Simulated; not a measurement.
# The vacancy V_Cs in CsHgF3 (Pm-3m) at charge +1

One charge state (+1) of a vacancy in CsHgF3 (Pm-3m), run in a cell of 40 host atoms with 1 Cs taken out.

Program: an electronic-structure code. Level of theory: plane-wave PAW DFT, PBEsol; relaxation and single points of a defect supercell at fixed charge in a uniform background. Results are calculated unless marked as measured.

## Step 1: The structure

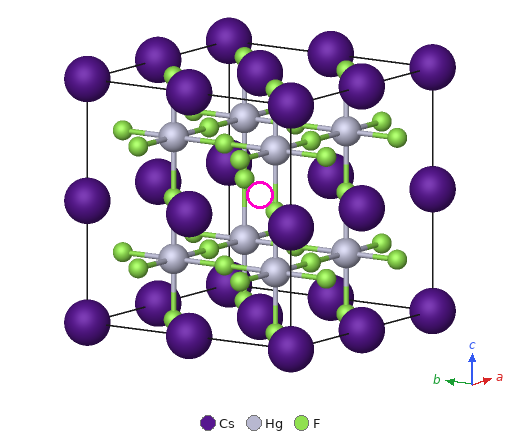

The cell as given, from a free direction (caesium purple, mercury light grey, fluorine green). A ring marks the centre wherever it is empty. Some periodic images of atoms are drawn too.

The cell holds 39 atoms: 7 Cs, 8 Hg and 24 F. Cell: a = 9.143 Å, b = 9.143 Å, c = 9.143 Å, α = 90.0°, β = 90.0°, γ = 90.0°. It derives from CsHgF3 (space group Pm-3m). Nearest the centre at fractional (0.500, 0.500, 0.500): F39 at 3.23 Å, F28 at 3.23 Å, F35 at 3.23 Å, F29 at 3.23 Å, F19 at 3.23 Å, F20 at 3.23 Å, F15 at 3.23 Å, F9 at 3.23 Å. The cell carries charge +1.

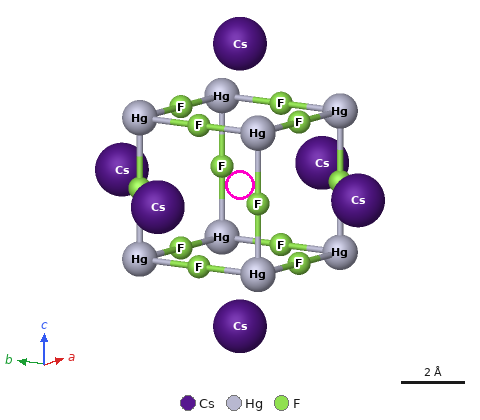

The atoms within 5 Å of the centre. A ring marks the centre wherever it is empty.

Screening for the image-charge correction: ε∞ = 3.33, ε0 = 15.26, computed on the host (DFPT, PBEsol).

The cell's shortest repeat is 9.1 Å.

The run is spin-polarised, with the moment locked to 2 μB.

## Step 2: Relaxation, PBEsol

Each atom starts 0.08 Å or so off its site in a random direction: a symmetric start keeps its symmetry, and would miss off-centre moves and Jahn–Teller distortions. Forces are taken at the zone centre alone. The cell holds 1 electron fewer than the neutral one, with a uniform background that keeps it neutral on the whole. The moment is locked at 2 μB to get this spin state; other moments, where tried, are runs of their own.

Contents of qp1_M2.relax/input.yaml:

```yaml
crystal:
  lattice:
    - [9.1429157, 0.0, 0.0]
    - [0.0, 9.1429157, 0.0]
    - [0.0, 0.0, 9.1429157]
  atoms:
    - { symbol: Cs, position: [0.0, 0.0, 0.0] }
    - { symbol: Hg, position: [0.25, 0.25, 0.25] }
    - { symbol: F, position: [0.0, 0.25, 0.25] }
    - { symbol: F, position: [0.25, 0.25, 0.0] }
    - { symbol: F, position: [0.25, 0.0, 0.25] }
    - { symbol: Cs, position: [0.0, 0.0, 0.5] }
    - { symbol: Hg, position: [0.25, 0.25, 0.75] }
    - { symbol: F, position: [0.0, 0.25, 0.75] }
    - { symbol: F, position: [0.25, 0.25, 0.5] }
    - { symbol: F, position: [0.25, 0.0, 0.75] }
    - { symbol: Cs, position: [0.0, 0.5, 0.0] }
    - { symbol: Hg, position: [0.25, 0.75, 0.25] }
    - { symbol: F, position: [0.0, 0.75, 0.25] }
    - { symbol: F, position: [0.25, 0.75, 0.0] }
    - { symbol: F, position: [0.25, 0.5, 0.25] }
    - { symbol: Cs, position: [0.0, 0.5, 0.5] }
    - { symbol: Hg, position: [0.25, 0.75, 0.75] }
    - { symbol: F, position: [0.0, 0.75, 0.75] }
    - { symbol: F, position: [0.25, 0.75, 0.5] }
    - { symbol: F, position: [0.25, 0.5, 0.75] }
    - { symbol: Cs, position: [0.5, 0.0, 0.0] }
    - { symbol: Hg, position: [0.75, 0.25, 0.25] }
    - { symbol: F, position: [0.5, 0.25, 0.25] }
    - { symbol: F, position: [0.75, 0.25, 0.0] }
    - { symbol: F, position: [0.75, 0.0, 0.25] }
    - { symbol: Cs, position: [0.5, 0.0, 0.5] }
    - { symbol: Hg, position: [0.75, 0.25, 0.75] }
    - { symbol: F, position: [0.5, 0.25, 0.75] }
    - { symbol: F, position: [0.75, 0.25, 0.5] }
    - { symbol: F, position: [0.75, 0.0, 0.75] }
    - { symbol: Cs, position: [0.5, 0.5, 0.0] }
    - { symbol: Hg, position: [0.75, 0.75, 0.25] }
    - { symbol: F, position: [0.5, 0.75, 0.25] }
    - { symbol: F, position: [0.75, 0.75, 0.0] }
    - { symbol: F, position: [0.75, 0.5, 0.25] }
    - { symbol: Hg, position: [0.75, 0.75, 0.75] }
    - { symbol: F, position: [0.5, 0.75, 0.75] }
    - { symbol: F, position: [0.75, 0.75, 0.5] }
    - { symbol: F, position: [0.75, 0.5, 0.75] }
  host:
    repeats: [2, 2, 2]
    atoms:
      - { symbol: Cs, position: [0.0, 0.0, 0.0] }
      - { symbol: Hg, position: [0.5, 0.5, 0.5] }
      - { symbol: F, position: [0.0, 0.5, 0.5] }
      - { symbol: F, position: [0.5, 0.5, 0.0] }
      - { symbol: F, position: [0.5, 0.0, 0.5] }
total_charge: 1
basis:
  ecutwfc: 420
  xc_grid: 2
hamiltonian:
  xc: pbesol
kpoints:
  mp_grid: { grid: [1, 1, 1] }
magnetization:
  spin_polarized: true
  initial_magnetization: 2
  spin_locking: { lock_magnetization: hard }
scf:
  occupations: { method: fixed }
  max_iter: 60
output:
  forces: true
  charged_corrections:
    epsilon: 3.33
    static_epsilon: 15.26
    defect_position: [0.5, 0.5, 0.5]
relax:
  f_tol: 0.01
  max_steps: 80
  random_displacement: { amplitude: 0.08, seed: 7925 }
checkpoint:
  write: "../qp1_M2.relax.run"
  compress: false
  write_wavefunctions: true
  write_every: 100000
```

Started as:

```
dft run input.yaml --threads 4 --pin off --max-ram 6594MiB --backend cpu --events-out ev --progress --plain --runs-dir out
```

Numbers of over 12 decimals in the logs are rounded to 6 here.

The log of the run:

```text
[... repeated set-up lines and file paths are left out, and long positions are rounded to six places ...]
Engine: dft, aarch64-unknown-linux-gnu
Pseudopotentials: kind: paw
Pseudopotential: Cs, paw, valence charge 9, recommended cutoff 420 eV (normal), Cs.paw
Pseudopotential: Hg, paw, valence charge 20, recommended cutoff 420 eV (normal), Hg.paw
Pseudopotential: F, paw, valence charge 7, recommended cutoff 420 eV (normal), F.paw
Functional definition: PBEsol
  exchange = pbesol_x
  correlation = pbesol_c
Crystal: 39 atoms, lattice volume = 764.283 Å³
Basis set: ecut = 420 eV, 14939 PW (Γ), exchange–correlation on 128×128×128 points (8 copies of the dense FFT grid, shifted against one another)
Bands: 236, of which v1, the nominal top of the filled ones, is band 195 counted from 1 (194 counted from 0)
Symmetry: 1 space group operations
k-points: 1
Non-local potential: Cs, projectors of the file, l = 0: 3, l = 1: 2, l = 2: 2, l = 3: 2
Non-local potential: Hg, projectors of the file, l = 0: 3, l = 1: 2, l = 2: 2, l = 3: 1
Non-local potential: F, projectors of the file, l = 0: 2, l = 1: 2, l = 2: 1
PAW form: soft (Blöchl's): semilocal exchange-correlation on the pseudo side does not see the compensation charge
PAW frozen core: Cs, regenerated for the run's functional, and the local potential with it (the file was generated under x = pbe(κ = 0.804, μ = 0.219515), c = pbe(β = 0.066725))
PAW frozen core: Hg, regenerated for the run's functional, and the local potential with it (the file was generated under x = pbe(κ = 0.804, μ = 0.219515), c = pbe(β = 0.066725))
PAW frozen core: F, regenerated for the run's functional, and the local potential with it (the file was generated under x = pbe(κ = 0.804, μ = 0.219515), c = pbe(β = 0.066725))
PAW one-centre angular grid: Cs, 194 points (default); XC on 64 Gauss nodes
PAW one-centre angular grid: Hg, 590 points (default); XC on 64 Gauss nodes
PAW one-centre angular grid: F, 110 points (default); XC on 64 Gauss nodes
Initial density: superposition of atomic densities (chi_scale 0.1, normalization cell, long waves kept (reshape's long-wave potential 0.31 eV rms))
Starting moments: Σ|m| = 2 μB on 39 of 39 sites
Initial wavefunctions: pseudopotential atomic-orbital guess
Functional: x = pbesol(κ = 0.804, μ = 0.123457), c = pbesol(β = 0.046)
SCF iter   1: F=—  HF=-167735.839962 eV  |F-HF|=—  |Δ(HF+E_count)|=         —  Δρ=1.03e-1 (↑9.64e-2 ↓1.03e-1)  dr2=2.73e2  dr2_m=3.30e-1  M=2.000 μB ∫|m|=2.165 μB  β_m=0.30  ethr=3.10e-3  ⟨swp⟩=4.5  Hψ=1475  notcnv=0  defer=74
preconditioner: auto → Resta (q_TF=auto, 2.439 Å⁻¹)  ε∞=4.3  [insulator: Δε(μ)=0.033 eV  Ē_g=13.410 eV  n_scr=178 (ndim 8)  ℏωp=24.3 eV  f_vac=0.077  ε∞_Penn≈4.3]
spin=Collinear: Resta preconditioning applied to the charge; magnetization (m = ρ↑ − ρ↓) channel mixes plain (no charge-response kernel on spin).
[...]
SCF iter   7: F=—  HF=-167667.604973 eV  |F-HF|=—  |Δ(HF+E_count)|=   1.97e-2  Δρ=1.35e-2 (↑2.77e-3 ↓1.35e-2)  dr2=2.78e0  dr2_m=2.46e-1  M=2.000 μB ∫|m|=2.330 μB  β_m=0.34  ethr=5.78e-4  ⟨swp⟩=2.0  Hψ=411  notcnv=0  defer=77
SCF iter   8: F=—  HF=-167667.442762 eV  |F-HF|=—  |Δ(HF+E_count)|=   1.62e-1  Δρ=1.16e-2 (↑1.61e-3 ↓1.16e-2)  dr2=1.93e0  dr2_m=2.16e-1  M=2.000 μB ∫|m|=2.350 μB  β_m=0.38  ethr=5.78e-4  ⟨swp⟩=2.0  Hψ=527  notcnv=0  defer=74
SCF iter   9: F=—  HF=-167667.387643 eV  |F-HF|=—  |Δ(HF+E_count)|=   5.51e-2  Δρ=1.03e-2 (↑1.43e-3 ↓1.03e-2)  dr2=1.32e0  dr2_m=1.74e-1  M=2.000 μB ∫|m|=2.320 μB  β_m=0.33  ethr=4.94e-4  ⟨swp⟩=1.5  Hψ=407  notcnv=0  defer=75
SCF iter  10: F=—  HF=-167667.380335 eV  |F-HF|=—  |Δ(HF+E_count)|=   7.31e-3  Δρ=9.29e-3 (↑1.14e-3 ↓9.29e-3)  dr2=8.04e-1  dr2_m=1.39e-1  M=2.000 μB ∫|m|=2.321 μB  β_m=0.25  ethr=3.40e-4  ⟨swp⟩=1.0  Hψ=406  notcnv=0  defer=72
[...]
SCF iter  51: F=—  HF=-167667.346009 eV  |F-HF|=—  |Δ(HF+E_count)|=   5.93e-5  Δρ=2.70e-3 (↑2.25e-4 ↓2.70e-3)  dr2=9.22e-2  dr2_m=1.28e-2  M=2.000 μB ∫|m|=2.298 μB  β_m=0.00  ethr=2.96e-5  ⟨swp⟩=1.0  Hψ=406  notcnv=0  defer=66
SCF iter  52: F=—  HF=-167667.346033 eV  |F-HF|=—  |Δ(HF+E_count)|=   2.38e-5  Δρ=4.52e-3 (↑2.23e-4 ↓4.52e-3)  dr2=2.38e-1  dr2_m=3.53e-2  M=2.000 μB ∫|m|=2.301 μB  β_m=0.00  ethr=2.36e-5  ⟨swp⟩=1.0  Hψ=406  notcnv=0  defer=66  recentre
SCF iter  53: F=—  HF=-167667.346071 eV  |F-HF|=—  |Δ(HF+E_count)|=   3.80e-5  Δρ=5.14e-3 (↑2.22e-4 ↓5.14e-3)  dr2=2.92e-1  dr2_m=4.69e-2  M=2.000 μB ∫|m|=2.304 μB  β_m=0.00  ethr=2.36e-5  ⟨swp⟩=1.0  Hψ=406  notcnv=0  defer=66
SCF iter  54: F=—  HF=-167667.346027 eV  |F-HF|=—  |Δ(HF+E_count)|=   4.39e-5  Δρ=3.84e-3 (↑2.19e-4 ↓3.84e-3)  dr2=1.50e-1  dr2_m=2.64e-2  M=2.000 μB ∫|m|=2.298 μB  β_m=0.00  ethr=2.36e-5  ⟨swp⟩=1.0  Hψ=406  notcnv=0  defer=66
SCF iter  55: F=—  HF=-167667.346867 eV  |F-HF|=—  |Δ(HF+E_count)|=   8.40e-4  Δρ=7.57e-3 (↑2.14e-4 ↓7.57e-3)  dr2=4.19e-1  dr2_m=1.01e-1  M=2.000 μB ∫|m|=2.325 μB  β_m=0.00  ethr=2.36e-5  ⟨swp⟩=1.0  Hψ=406  notcnv=0  defer=66  recentre
SCF iter  56: F=—  HF=-167667.346350 eV  |F-HF|=—  |Δ(HF+E_count)|=   5.17e-4  Δρ=6.97e-3 (↑2.15e-4 ↓6.97e-3)  dr2=5.77e-1  dr2_m=8.44e-2  M=2.000 μB ∫|m|=2.312 μB  β_m=0.00  ethr=2.36e-5  ⟨swp⟩=1.0  Hψ=406  notcnv=0  defer=66
SCF iter  57: F=—  HF=-167667.346204 eV  |F-HF|=—  |Δ(HF+E_count)|=   1.46e-4  Δρ=5.07e-3 (↑2.15e-4 ↓5.07e-3)  dr2=2.90e-1  dr2_m=4.46e-2  M=2.000 μB ∫|m|=2.303 μB  β_m=0.00  ethr=2.36e-5  ⟨swp⟩=1.0  Hψ=406  notcnv=0  defer=66
SCF iter  58: F=—  HF=-167667.348768 eV  |F-HF|=—  |Δ(HF+E_count)|=   2.56e-3  Δρ=8.23e-3 (↑2.05e-4 ↓8.23e-3)  dr2=5.69e-1  dr2_m=1.17e-1  M=2.000 μB ∫|m|=2.325 μB  β_m=0.00  ethr=2.36e-5  ⟨swp⟩=1.0  Hψ=886  notcnv=0
SCF iter  59: F=—  HF=-167667.348244 eV  |F-HF|=—  |Δ(HF+E_count)|=   5.23e-4  Δρ=6.55e-3 (↑2.06e-4 ↓6.55e-3)  dr2=4.02e-1  dr2_m=7.37e-2  M=2.000 μB ∫|m|=2.312 μB  β_m=0.00  ethr=2.36e-5  ⟨swp⟩=1.0  Hψ=886  notcnv=0
SCF iter  60: F=—  HF=-167667.348028 eV  |F-HF|=—  |Δ(HF+E_count)|=   2.16e-4  Δρ=5.09e-3 (↑2.07e-4 ↓5.09e-3)  dr2=2.65e-1  dr2_m=4.53e-2  M=2.000 μB ∫|m|=2.307 μB  β_m=0.00  ethr=2.36e-5  ⟨swp⟩=1.0  Hψ=886  notcnv=0
Error: did not converge after 60 iterations: dr2 = 2.65e-1 (threshold 2.50e-6), under the density mixer `msr1`, which `scf.mixing.algorithm: auto` chose by the deck's other keys (type `scf.mixing.algorithm: msr1` to keep it); [...]
```

The job ended after 29 s (4 threads of Arm Neoverse V2, shared host; peak memory 1.2 GiB).

Reading the cycles: dr2 is the Hartree energy of the density residual (eV), the measure of convergence; HF is the Harris–Foulkes estimate of the energy, which meets the free energy F at convergence.

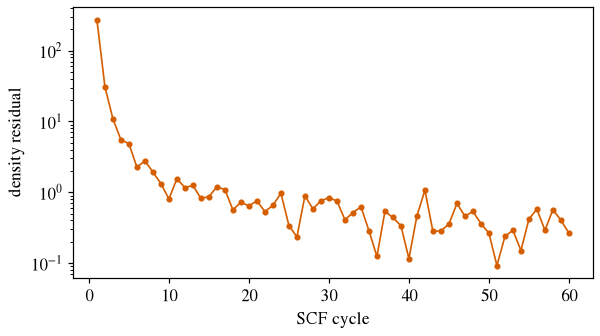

Residual by cycle in this run.

No converged result was reached; the numbers in the log don't describe the system.

After 60 cycles the residual stands at 0.27, against 0.75 at cycle 31 and a least value of 0.092. The cap of 60 cycles in the input ended the loop.

The program's message: “Error: did not converge after 60 iterations: dr2 = 2.65e-1 (threshold 2.50e-6), under the density mixer `msr1`, which `scf.mixing.algorithm: auto` chose by the deck's other keys (type `scf.mixing.algo …”

(Continued in part 2 of 3.)

[Logs are printed without paths, hosts, clocks, repeated set-up lines and the standing remarks that a program may print on its own settings, such as how far it seeks lower states.]

[Hosts, paths, dates, database ids (printed as entryN), source tags and the programs' standing remarks are cut or masked in the printed files.]

[A defect's name tells the site on which it was built; relaxed atoms can leave that site.]

[For some hosts the program warned that the k-mesh of the response run may be too coarse for force constants and the static dielectric constant; such warnings are not shown here.]
